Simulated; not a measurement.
## Charge state 0 of F_i (void) in AlN (F-43m)

One charge state (0) of a interstitial in AlN (F-43m), run in a cell of 54 host atoms with 1 F put in.

Program: an electronic-structure code. Level of theory: plane-wave PAW DFT, r2SCAN; relaxation and single points of a defect supercell. Results are calculated unless marked as measured.

### Step 1. The starting structure

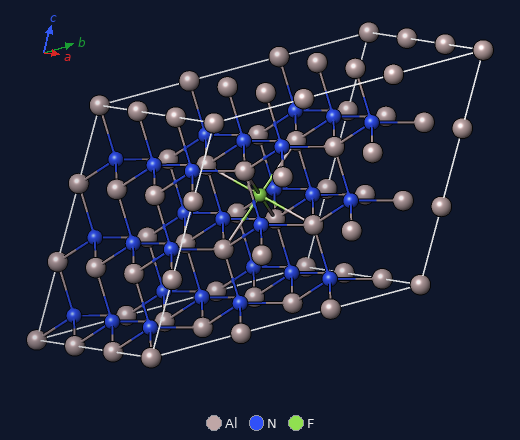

The cell as given, slightly off an axis (aluminium light grey, nitrogen blue, fluorine green). Bonds to atoms that aren't drawn are left out. Some periodic images of atoms are drawn too.

The cell holds 55 atoms: 27 Al, 27 N and 1 F. Cell: a = 9.269 Å, b = 9.269 Å, c = 9.269 Å, α = 60.0°, β = 60.0°, γ = 60.0°. It derives from AlN (space group F-43m). Nearest the centre at fractional (0.167, 0.833, 0.833): F55 at 0.00 Å, N18 at 1.89 Å, N36 at 1.89 Å, N14 at 1.89 Å, N6 at 1.89 Å, Al35 at 2.18 Å, Al31 at 2.18 Å, Al23 at 2.18 Å.

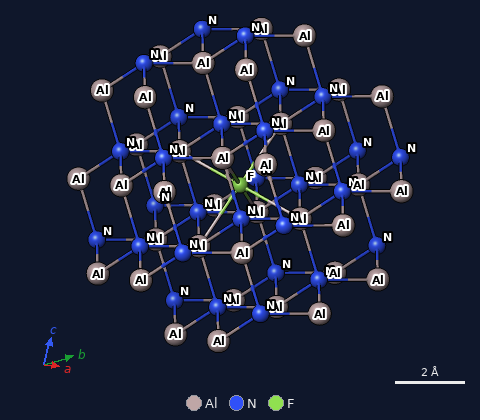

The atoms within 5 Å of the centre.

Coordinates:

```xyz
55
Lattice="0.0000 6.5542 6.5542 6.5542 0.0000 6.5542 6.5542 6.5542 0.0000" Properties=species:S:1:pos:R:3 pbc="T T T"
Al    0.0000    0.0000    0.0000
N     1.0924    1.0924    1.0924
Al    2.1847    2.1847    0.0000
N     3.2771    3.2771    1.0924
Al    4.3695    4.3695    0.0000
N     5.4618    5.4618    1.0924
Al    2.1847    0.0000    2.1847
N     3.2771    1.0924    3.2771
Al    4.3695    2.1847    2.1847
N     5.4618    3.2771    3.2771
Al    6.5542    4.3695    2.1847
N     7.6466    5.4618    3.2771
Al    4.3695    0.0000    4.3695
N     5.4618    1.0924    5.4618
Al    6.5542    2.1847    4.3695
N     7.6466    3.2771    5.4618
Al    8.7389    4.3695    4.3695
N     9.8313    5.4618    5.4618
Al    0.0000    2.1847    2.1847
N     1.0924    3.2771    3.2771
Al    2.1847    4.3695    2.1847
N     3.2771    5.4618    3.2771
Al    4.3695    6.5542    2.1847
N     5.4618    7.6466    3.2771
Al    2.1847    2.1847    4.3695
N     3.2771    3.2771    5.4618
Al    4.3695    4.3695    4.3695
N     5.4618    5.4618    5.4618
Al    6.5542    6.5542    4.3695
N     7.6466    7.6466    5.4618
Al    4.3695    2.1847    6.5542
N     5.4618    3.2771    7.6466
Al    6.5542    4.3695    6.5542
N     7.6466    5.4618    7.6466
Al    8.7389    6.5542    6.5542
N     9.8313    7.6466    7.6466
Al    0.0000    4.3695    4.3695
N     1.0924    5.4618    5.4618
Al    2.1847    6.5542    4.3695
N     3.2771    7.6466    5.4618
Al    4.3695    8.7389    4.3695
N     5.4618    9.8313    5.4618
Al    2.1847    4.3695    6.5542
N     3.2771    5.4618    7.6466
Al    4.3695    6.5542    6.5542
N     5.4618    7.6466    7.6466
Al    6.5542    8.7389    6.5542
N     7.6466    9.8313    7.6466
Al    4.3695    4.3695    8.7389
N     5.4618    5.4618    9.8313
Al    6.5542    6.5542    8.7389
N     7.6466    7.6466    9.8313
Al    8.7389    8.7389    8.7389
N     9.8313    9.8313    9.8313
F    10.9236    6.5542    6.5542
```

Known beforehand: the electronic dielectric constant, 4.64, and the static one, 8.51, computed on the host (DFPT, PBEsol, on the r2SCAN cell), and a cell off the functional's own equilibrium shifts the ionic part.

The cell's shortest repeat is 9.3 Å.

The total moment is held at 1 μB.

### Step 2. Relaxing the atoms, r2SCAN

Random displacements of about 0.05 Å break the site symmetry at the start, so that the relaxation can reach a distorted minimum if there is one. Forces are taken at one point at (¼, ¼, ¼). The electron count is odd, so at least one spin is unpaired; this run locks the moment at 1 μB.

q0_M1.relax/input.yaml

```yaml
crystal:
  lattice:
    - [0.0, 2.18472995, 2.18472995]
    - [2.18472995, 0.0, 2.18472995]
    - [2.18472995, 2.18472995, 0.0]
  atoms:
    - { symbol: Al, position: [0.0, 0.0, 0.0] }
    - { symbol: "N", position: [0.25, 0.25, 0.25] }
  supercell: [3, 3, 3]
  defects:
    - { interstitial: { symbol: F, position: [0.166667, 0.833333, 0.833333] } }
basis:
  ecutwfc: 500
  xc_grid: 2
hamiltonian:
  xc: r2scan
  pseudopotentials: { kind: paw, paw: { folder: soft_1 } }
kpoints:
  mp_grid: { grid: [1, 1, 1], shift: [0.25, 0.25, 0.25] }
magnetization:
  spin_polarized: true
  initial_magnetization: 1
  spin_locking: { lock_magnetization: hard }
scf:
  occupations: { method: fixed }
  max_iter: 80
output:
  forces: true
  charged_corrections: { epsilon: 4.64, static_epsilon: 8.51 }
relax:
  f_tol: 0.02
  max_steps: 80
  random_displacement: { amplitude: 0.05, seed: 7180 }
checkpoint:
  write: "../q0_M1.relax.run"
  compress: false
  write_wavefunctions: true
  write_every: 100000
```

The run is started by

```bash
> dft run input.yaml --threads 4 --pin off --max-ram 7536MiB --backend cpu --events-out ev --progress --plain --runs-dir out
```

Numbers of over 12 decimals in the logs are rounded to 6 here.

The program printed:

```text
[... repeated set-up lines and file paths are left out, and long positions are rounded to six places ...]
Warning: This run holds its total moment fixed (magnetization.spin_locking.lock_magnetization: hard) and mixes its density by anderson or broyden (scf.mixing.algorithm, typed or taken by auto). [...]
Engine: dft, aarch64-unknown-linux-gnu
Pseudopotentials: kind: paw
Pseudopotential: Al, paw, valence charge 3, recommended cutoff 500 eV (meta_gga), soft_1/Al.paw
Pseudopotential: N, paw, valence charge 5, recommended cutoff 500 eV (meta_gga), soft_1/N.paw
Pseudopotential: F, paw, valence charge 7, recommended cutoff 500 eV (meta_gga), soft_1/F.paw
Functional definition: r2SCAN
  parameter k0 = 0.174
  parameter k1 = 0.065
  parameter a1 = 4.9479
  exchange = r2scan_x(k0 = k0, k1 = k1, a1 = a1)
  correlation = r2scan_c
Crystal: 55 atoms, lattice volume = 563.102 Å³
Basis set: ecut = 500 eV, 14331 PW (Γ), exchange–correlation on 144×144×144 points (8 copies of the dense FFT grid, shifted against one another)
Bands: 167, of which v1, the nominal top of the filled ones, is band 112 counted from 1 (111 counted from 0)
Symmetry: 1 space group operations
k-points: 1
Non-local potential: Al, projectors of the file, l = 0: 2, l = 1: 2, l = 2: 1
Non-local potential: N, projectors of the file, l = 0: 2, l = 1: 2, l = 2: 1
Non-local potential: F, projectors of the file, l = 0: 2, l = 1: 2, l = 2: 1
PAW form: soft (Blöchl's): semilocal exchange-correlation on the pseudo side does not see the compensation charge
PAW frozen core: Al, regenerated for the run's functional (the file was generated under x = pbe(κ = 0.804, μ = 0.219515), c = pbe(β = 0.066725))
PAW frozen core: N, regenerated for the run's functional (the file was generated under x = pbe(κ = 0.804, μ = 0.219515), c = pbe(β = 0.066725))
PAW frozen core: F, regenerated for the run's functional (the file was generated under x = pbe(κ = 0.804, μ = 0.219515), c = pbe(β = 0.066725))
PAW one-centre angular grid: Al, 302 points (default); XC on 160 Gauss nodes
PAW one-centre angular grid: N, 302 points (default); XC on 160 Gauss nodes
PAW one-centre angular grid: F, 302 points (default); XC on 160 Gauss nodes
Initial density: superposition of atomic densities (chi_scale 0.1, normalization cell, long waves kept (reshape's long-wave potential 0.63 eV rms))
Starting moments: Σ|m| = 1 μB on 55 of 55 sites
Initial wavefunctions: pseudopotential atomic-orbital guess
Functional: x = r2scan, c = r2scan; τ floored in thin density (d = 2e-4 eV/Å³)
SCF iter   1: F=—  HF=-25912.360507 eV  |F-HF|=—  |Δ(HF+E_count)|=         —  Δρ=1.07e-1 (↑1.06e-1 ↓1.07e-1)  dr2=3.91e2  dr2_τ=5.14e0  dr2_m=1.03e-2  M=1.000 μB ∫|m|=1.001 μB  β_m=1.20  ethr=3.10e-3  ⟨swp⟩=5.0  Hψ=1112  notcnv=0  defer=102
preconditioner: auto → Resta (q_TF=auto, 2.338 Å⁻¹)  ε∞=3.3  [insulator: Δε(μ)=0.054 eV  Ē_g=15.280 eV  n_scr=112 (ndim 8)  ℏωp=23.4 eV  f_vac=0.000  ε∞_Penn≈3.3]
spin=Collinear: Resta preconditioning applied to the charge; magnetization (m = ρ↑ − ρ↓) channel mixes plain (no charge-response kernel on spin).
SCF iter   2: F=—  HF=-25871.985735 eV  |F-HF|=—  |Δ(HF+E_count)|=    4.04e1  Δρ=5.39e-2 (↑5.39e-2 ↓5.05e-2)  dr2=5.49e1  dr2_τ=1.50e0  dr2_m=1.98e-1  M=1.000 μB ∫|m|=1.113 μB  β_m=1.20  ethr=3.10e-3  ⟨swp⟩=4.5  Hψ=991  notcnv=0  defer=102  κ⁻¹=1.0e0(r=1)
SCF iter   3: F=—  HF=-25864.071844 eV  |F-HF|=—  |Δ(HF+E_count)|=    7.91e0  Δρ=3.13e-2 (↑3.13e-2 ↓2.95e-2)  dr2=1.93e1  dr2_τ=1.59e-1  dr2_m=6.34e-2  M=1.000 μB ∫|m|=1.119 μB  β_m=1.20  ethr=3.10e-3  ⟨swp⟩=2.5  Hψ=583  notcnv=0  defer=102  κ⁻¹=2.3e-2(r=2)
SCF iter   4: F=—  HF=-25862.974390 eV  |F-HF|=—  |Δ(HF+E_count)|=    1.10e0  Δρ=1.56e-2 (↑1.53e-2 ↓1.56e-2)  dr2=3.09e0  dr2_τ=5.02e-2  dr2_m=4.10e-2  M=1.000 μB ∫|m|=1.209 μB  β_m=1.20  ethr=3.10e-3  ⟨swp⟩=3.0  Hψ=584  notcnv=0  defer=103  κ⁻¹=2.4e-3(r=3)
SCF iter   5: F=—  HF=-25863.220093 eV  |F-HF|=—  |Δ(HF+E_count)|=   2.46e-1  Δρ=9.87e-3 (↑9.80e-3 ↓9.87e-3)  dr2=1.17e0  dr2_τ=1.82e-2  dr2_m=7.42e-3  M=1.000 μB ∫|m|=1.156 μB  β_m=1.20  ethr=1.39e-3  ⟨swp⟩=2.0  Hψ=576  notcnv=0  defer=106  κ⁻¹=7.7e-4(r=4)
SCF iter   6: F=—  HF=-25863.359791 eV  |F-HF|=—  |Δ(HF+E_count)|=   1.40e-1  Δρ=3.76e-3 (↑3.76e-3 ↓3.55e-3)  dr2=1.74e-1  dr2_τ=3.93e-3  dr2_m=7.52e-3  M=1.000 μB ∫|m|=1.144 μB  β_m=1.20  ethr=5.23e-4  ⟨swp⟩=3.0  Hψ=463  notcnv=0  defer=105  κ⁻¹=1.7e-4(r=5)
SCF iter   7: F=—  HF=-25863.375829 eV  |F-HF|=—  |Δ(HF+E_count)|=   1.60e-2  Δρ=1.84e-3 (↑1.58e-3 ↓1.84e-3)  dr2=4.29e-2  dr2_τ=8.90e-4  dr2_m=3.87e-3  M=1.000 μB ∫|m|=1.145 μB  β_m=1.20  ethr=7.79e-5  ⟨swp⟩=2.5  Hψ=578  notcnv=0  defer=107  κ⁻¹=6.5e-5(r=6)
SCF iter   8: F=—  HF=-25863.379591 eV  |F-HF|=—  |Δ(HF+E_count)|=   3.76e-3  Δρ=1.06e-3 (↑7.65e-4 ↓1.06e-3)  dr2=1.42e-2  dr2_τ=1.79e-4  dr2_m=5.57e-4  M=1.000 μB ∫|m|=1.148 μB  β_m=1.20  ethr=1.92e-5  ⟨swp⟩=2.0  Hψ=459  notcnv=0  defer=107  κ⁻¹=1.4e-5(r=7)
SCF iter   9: F=—  HF=-25863.379796 eV  |F-HF|=—  |Δ(HF+E_count)|=   2.05e-4  Δρ=5.11e-4 (↑5.11e-4 ↓4.42e-4)  dr2=2.68e-3  dr2_τ=6.25e-5  dr2_m=1.56e-4  M=1.000 μB ∫|m|=1.150 μB  β_m=1.20  ethr=6.35e-6  ⟨swp⟩=2.0  Hψ=459  notcnv=0  defer=107  κ⁻¹=4.1e-6(r=8)
SCF iter  10: F=—  HF=-25863.380326 eV  |F-HF|=—  |Δ(HF+E_count)|=   5.30e-4  Δρ=3.55e-4 (↑2.88e-4 ↓3.55e-4)  dr2=1.20e-3  dr2_τ=2.26e-5  dr2_m=9.15e-5  M=1.000 μB ∫|m|=1.149 μB  β_m=1.20  ethr=1.20e-6  ⟨swp⟩=2.0  Hψ=459  notcnv=0  defer=107  κ⁻¹=1.3e-5(r=8)
SCF iter  11: F=—  HF=-25863.380589 eV  |F-HF|=—  |Δ(HF+E_count)|=   2.63e-4  Δρ=2.04e-4 (↑1.82e-4 ↓2.04e-4)  dr2=4.40e-4  dr2_τ=6.41e-6  dr2_m=5.29e-6  M=1.000 μB ∫|m|=1.149 μB  β_m=1.20  ethr=5.36e-7  ⟨swp⟩=2.0  Hψ=459  notcnv=0  defer=107  κ⁻¹=5.4e-6(r=8)
SCF iter  12: F=—  HF=-25863.380710 eV  |F-HF|=—  |Δ(HF+E_count)|=   1.21e-4  Δρ=9.42e-5 (↑7.04e-5 ↓9.42e-5)  dr2=8.57e-5  dr2_τ=1.69e-6  dr2_m=9.94e-6  M=1.000 μB ∫|m|=1.149 μB  β_m=1.20  ethr=1.97e-7  ⟨swp⟩=2.0  Hψ=459  notcnv=0  defer=107  κ⁻¹=1.8e-5(r=8)
SCF iter  13: F=—  HF=-25863.380734 eV  |F-HF|=—  |Δ(HF+E_count)|=   2.35e-5  Δρ=3.50e-5 (↑3.42e-5 ↓3.50e-5)  dr2=1.43e-5  dr2_τ=3.67e-7  dr2_m=1.15e-6  M=1.000 μB ∫|m|=1.149 μB  β_m=1.20  ethr=3.84e-8  ⟨swp⟩=2.0  Hψ=455  notcnv=0  defer=107  κ⁻¹=1.2e-5(r=8)
SCF iter  14: F=—  HF=-25863.380738 eV  |F-HF|=—  |Δ(HF+E_count)|=   3.95e-6  Δρ=1.93e-5 (↑1.93e-5 ↓1.77e-5)  dr2=3.44e-6  dr2_τ=1.03e-7  dr2_m=2.13e-7  M=1.000 μB ∫|m|=1.149 μB  β_m=1.20  ethr=4.48e-9  ⟨swp⟩=3.5  Hψ=789  notcnv=0  κ⁻¹=2.9e-5(r=8)
[...]
relax step  15: F+E_penalty+E_count = -25871.31577557 eV  Δ(F+E_penalty+E_count) = -1.878e-2 eV  max|allowed force component| = 1.916e-1 eV/Å  Δτ_max = 0.0727 Å  (7 SCF iters, dr2 threshold 1.00e-4 eV, accepted)
relax step  16: F+E_penalty+E_count = -25871.32261529 eV  Δ(F+E_penalty+E_count) = -6.840e-3 eV  max|allowed force component| = 1.907e-1 eV/Å  Δτ_max = 0.0275 Å  (7 SCF iters, dr2 threshold 9.18e-6 eV, accepted)
relax step  17: F+E_penalty+E_count = -25871.32630049 eV  Δ(F+E_penalty+E_count) = -3.685e-3 eV  max|allowed force component| = 8.635e-2 eV/Å  Δτ_max = 0.0099 Å  (6 SCF iters, dr2 threshold 9.10e-6 eV, accepted)
relax step  18: F+E_penalty+E_count = -25871.32773870 eV  Δ(F+E_penalty+E_count) = -1.438e-3 eV  max|allowed force component| = 4.040e-2 eV/Å  Δτ_max = 0.0090 Å  (6 SCF iters, dr2 threshold 1.53e-6 eV, accepted)
SCF iter   1: F=—  HF=-25871.327944 eV  |F-HF|=—  |Δ(HF+E_count)|=         —  Δρ=8.68e-5 (↑7.40e-5 ↓8.68e-5)  dr2=8.70e-5  dr2_τ=2.04e-4  dr2_m=3.79e-6  M=1.000 μB ∫|m|=1.159 μB  β_m=1.20  ethr=4.61e-7  ⟨swp⟩=4.0  Hψ=663  notcnv=0  defer=107
SCF iter   2: F=—  HF=-25871.327869 eV  |F-HF|=—  |Δ(HF+E_count)|=   7.48e-5  Δρ=5.15e-5 (↑5.15e-5 ↓5.12e-5)  dr2=4.22e-5  dr2_τ=5.53e-7  dr2_m=5.20e-8  M=1.000 μB ∫|m|=1.159 μB  β_m=1.20  ethr=3.90e-8  ⟨swp⟩=2.0  Hψ=574  notcnv=0  defer=102  κ⁻¹=1.0e0(r=1)
SCF iter   3: F=—  HF=-25871.327863 eV  |F-HF|=—  |Δ(HF+E_count)|=   6.02e-6  Δρ=2.87e-5 (↑2.83e-5 ↓2.87e-5)  dr2=1.29e-5  dr2_τ=1.80e-7  dr2_m=2.16e-8  M=1.000 μB ∫|m|=1.159 μB  β_m=1.20  ethr=1.89e-8  ⟨swp⟩=2.0  Hψ=238  notcnv=0  defer=102  κ⁻¹=4.2e-2(r=2)
SCF iter   4: F=—  HF=-25871.327862 eV  |F-HF|=—  |Δ(HF+E_count)|=   1.61e-6  Δρ=7.13e-6 (↑7.09e-6 ↓7.13e-6)  dr2=8.10e-7  dr2_τ=1.06e-8  dr2_m=8.29e-9  M=1.000 μB ∫|m|=1.159 μB  β_m=1.20  ethr=5.79e-9  ⟨swp⟩=2.0  Hψ=455  notcnv=0  defer=102  κ⁻¹=1.7e-3(r=3)
SCF iter   5: F=—  HF=-25871.327862 eV  |F-HF|=—  |Δ(HF+E_count)|=   3.59e-8  Δρ=4.16e-6 (↑4.16e-6 ↓4.10e-6)  dr2=2.69e-7  dr2_τ=2.74e-9  dr2_m=2.19e-9  M=1.000 μB ∫|m|=1.159 μB  β_m=1.20  ethr=3.63e-10  ⟨swp⟩=3.0  Hψ=460  notcnv=0  defer=102  κ⁻¹=6.3e-4(r=4)
SCF iter   6: F=-25871.327862 eV  HF=-25871.327862 eV  |F-HF|=5.09e-9  |Δ(HF+E_count)|=   3.42e-8  Δρ=1.88e-6 (↑1.85e-6 ↓1.88e-6)  dr2=5.26e-8  dr2_τ=6.85e-10  dr2_m=7.66e-10  M=1.000 μB ∫|m|=1.159 μB  ethr=4.48e-11  ⟨swp⟩=3.0  Hψ=788  notcnv=0
SCF 19 converged in 6 iterations: F = -25871.327862 eV  dr2 = 5.26e-8
relax step  19: F+E_penalty+E_count = -25871.32786172 eV  Δ(F+E_penalty+E_count) = -1.230e-4 eV  max|allowed force component| = 1.441e-2 eV/Å  Δτ_max = 0.0035 Å  (6 SCF iters, accepted)
NSCF: frozen V_eff on 1 k-points
the band table was solved once a step of the walk had ended and its energy, with any forces and stress, was formed, with the checks that follow a solve (1947 applications of the Hamiltonian). They found nothing against the state; [...]
iter 1 solved again at ethr=2.36e-11 eV; its pass at ethr=3.10e-3 eV (dr2=5.26e-8 eV) is discarded
SCF iter   1: F=—  HF=-25871.327862 eV  |F-HF|=—  |Δ(HF+E_count)|=         —  Δρ=1.88e-6 (↑1.85e-6 ↓1.88e-6)  dr2=5.26e-8  dr2_τ=6.85e-10  dr2_m=7.66e-10  M=1.000 μB ∫|m|=1.159 μB  β_m=1.20  ethr=2.36e-11  ⟨swp⟩=1.0  Hψ=934  notcnv=0
SCF iter   2: F=-25871.327862 eV  HF=-25871.327862 eV  |F-HF|=4.25e-9  |Δ(HF+E_count)|=   5.67e-9  Δρ=1.32e-6 (↑1.32e-6 ↓1.31e-6)  dr2=2.82e-8  dr2_τ=2.90e-10  dr2_m=3.25e-11  M=1.000 μB ∫|m|=1.159 μB  ethr=2.36e-11  ⟨swp⟩=2.0  Hψ=565  notcnv=0
SCF 20 converged in 2 iterations: F = -25871.327862 eV  dr2 = 2.82e-8
NSCF: frozen V_eff on 1 k-points
the band table was solved once a step of the walk had ended and its energy, with any forces and stress, was formed, with the checks that follow a solve (1305 applications of the Hamiltonian). They found nothing against the state; [...]
SCF converged after 2 iterations
Stability not checked: this state was not tested for a lower state beside it, because the mixer in use, unlike msr1, does not test its closes by its own steps (another_mixer; see scf.mixing.algorithm and scf.lower_state_search)
Magnetization: 1.0000 μB (112.0000 up, 111.0000 down)
Absolute magnetization: 1.1620 μB (∫|ρ↑−ρ↓|, with the PAW one-centre terms)
Spin contamination: 0.0062 ħ² per cell (⟨S²⟩ above its minimum at these occupations)
Per-site moments (μB) at R_I (Å): [(-0.00250232, 0.766978), (-0.000617021, 0.757956), (-8.731013806406654e-5, 0.757956), [... 52 left out ...]
Free energy (F): -25871.327862 eV
Harris-Foulkes:  -25871.327862 eV  (|F-HF|=4.25e-9)
Internal energy: -25871.327862 eV  (E = F + TS)
E sigma→0 (E₀):  -25871.327862 eV
Fermi energy:    6.916873 (↑ 6.916873, ↓ 6.899690) eV
--- Per-component energies (eV) ---
  E_band       = 306.852674
  E_kinetic    = 4482.895370
  E_local      = -6454.577675  (includes V_loc(G=0)·N_el)
  E_nonlocal   = 1266.589772
  E_hartree    = 2439.172645
  E_xc         = -2680.111115
  E_vxc        = -3298.877242  (∫ρ·V_xc dr)
  E_paw        = -16545.491693  (= ΣΔE_a)
  E_vpaw       = -744.911876  (= ΣTr[D̂ρ^β])
  E_aug_tail   = 0.000144  (compensation charges beyond the density's cutoff)
  E_vtau       = 177.388733  (kinetic-family band-sum trace: ∫τ·v_τ [+ j·A + Jᵃ·Aᵃ] dr)
  E_ewald      = -8377.352750
  E_core_change = -2.452560  (= ΣΔE_core)
  E_smearing   = -0.000000  (= −TS)
  E_closure    = 0.000000  (closes the sum)
  Σ components = -25871.327862   (vs F -25871.327862, Δ=0.00e0)
--- Forces (eV/Å), atoms counted from 1 ---
  atom   1  Al    -0.00398372    -0.00438486     0.00206219
  atom   2  N      0.01119117     0.00083071    -0.00006489
  [... 2 atoms left out ...]
  atom   5  Al     0.00285114    -0.00127603     0.00044730
  atom   6  N     -0.00201597    -0.00181561     0.00039377
  [... 6 atoms left out ...]
  atom  13  Al    -0.00037879    -0.00104848    -0.00009533
  atom  14  N     -0.00326902    -0.00097738     0.00007802
  [... 3 atoms left out ...]
  atom  18  N      0.00035440     0.00056209     0.00037322
  [... 4 atoms left out ...]
  atom  23  Al     0.00096331     0.00510132    -0.00614966
  [... 7 atoms left out ...]
  atom  31  Al    -0.00053939    -0.00320240     0.00172446
  [... 3 atoms left out ...]
  atom  35  Al     0.00091047    -0.00081150     0.00018173
  atom  36  N      0.00991047    -0.00332246    -0.00150423
  [... 18 atoms left out ...]
  atom  55  F     -0.01436340    -0.00191217     0.00605544
  max |Σ_I F_I| component: 3.15e-2 eV/Å
--- Band table (eV) ---
  k-point 0 ↑: bands = ["-19.8042", "-8.8085", "-8.1671", "-7.9224", [... 159 left out ...] "18.7118", "18.9432", "19.0049", "19.1265"]
  k-point 0 ↓: bands = ["-19.7011", "-8.7403", "-8.0305", "-7.7030", [... 159 left out ...] "18.7348", "18.9558", "19.0087", "19.1515"]
--- Relaxed structure (19 steps of the walk, 19 accepted, 0 SCFs on fresh bases) ---
  F+E_penalty+E_count = -25871.32786172 eV   max|allowed force component| = 1.441e-2 eV/Å
  atoms:
    - { symbol: Al, position: [-0.007332, -0.004027, 0.008928] }
    - { symbol: N, position: [0.074068, 0.088042, 0.090882] }
    [... 2 atoms left out ...]
    - { symbol: Al, position: [-0.004015, -0.006688, 0.662778] }
    - { symbol: N, position: [0.032234, 0.101796, 0.758537] }
    [... 6 atoms left out ...]
    - { symbol: Al, position: [-0.002733, 0.662952, 0.001243] }
    - { symbol: N, position: [0.074400, 0.741080, 0.090841] }
    [... 3 atoms left out ...]
    - { symbol: N, position: [0.086187, 0.746304, 0.749456] }
    [... 4 atoms left out ...]
    - { symbol: Al, position: [0.368684, -0.017533, 0.660395] }
    [... 7 atoms left out ...]
    - { symbol: Al, position: [0.329111, 0.669187, -0.004187] }
    [... 3 atoms left out ...]
    - { symbol: Al, position: [0.337103, 0.661636, 0.661958] }
    - { symbol: N, position: [0.431749, 0.734642, 0.739407] }
    [... 18 atoms left out ...]
    - { symbol: F, position: [0.234531, 0.935831, 0.887637] }
```

Run time: 6.1 min. Hardware: 4 threads of Arm Neoverse V1, shared host; peak memory 1.8 GiB; 24 min of CPU time.

[end of part 1 of 2]

[Logs are printed without paths, hosts, clocks, repeated set-up lines and the standing remarks that a program may print on its own settings, such as how far it seeks lower states.]

[Hosts, paths, dates, database ids (printed as entryN), source tags and the programs' standing remarks are cut or masked in the printed files.]

[A defect's name tells the site on which it was built; relaxed atoms can leave that site.]

[For some hosts the program warned that the k-mesh of the response run may be too coarse for force constants and the static dielectric constant; such warnings are not shown here.]
